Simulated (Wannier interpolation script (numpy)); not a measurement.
# Spin Hall conductivity of RhH

RhH in the cubic space group Fm3̄m, a = 4.025 Å. The sum runs over 108 × 108 × 108 k-points of a Wannier model, built from a PBE run with spin–orbit coupling in the unnamed code on 6 × 6 × 6 points, with Fermi occupations at 300 K. Here σ^z_xy means spin along z carried along x by a field along y, in units of (ħ/e) S/cm; papers that use ħ/2e print twice the number. In this cubic crystal one number holds for every such set of perpendicular axes, up to the sign.

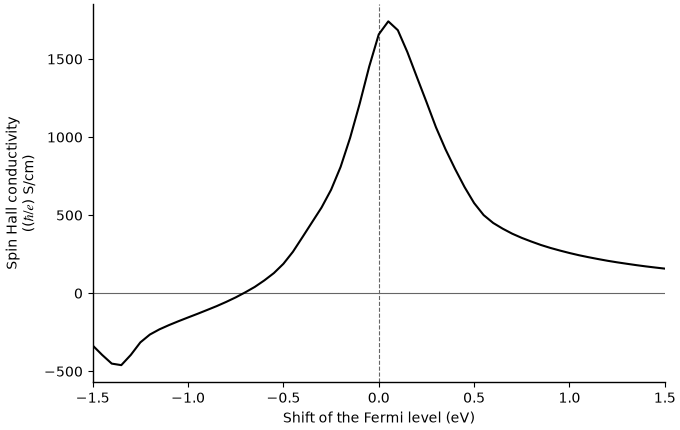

The spin Hall conductivity of the neutral crystal, at zero shift, is 1660 (ħ/e) S/cm. A shift by up to 0.1 eV either way takes it anywhere between 1210 and 1740 (ħ/e) S/cm. The sign changes at about −0.70 eV. Other potentials or Wannier functions can move such values by a tenth or more. Small kinks in the curve can come from the finite mesh. The horizontal axis shifts the Fermi level through fixed bands, a rough stand-in for doping or alloying. Only the intrinsic part is computed, which comes from the bands of the perfect crystal; scattering at impurities adds to it in experiment. Whether RhH takes this structure at room conditions isn't tested here.

Measured cost: 94 s on 2 threads of Arm Neoverse N1, shared host (Wannier interpolation script, sums over meshes up to 108×108×108, PBE, spin-orbit, HRh, 2 atoms, k-mesh 6×6×6, cutoff 960 eV). The earlier runs whose files it reads are not counted.
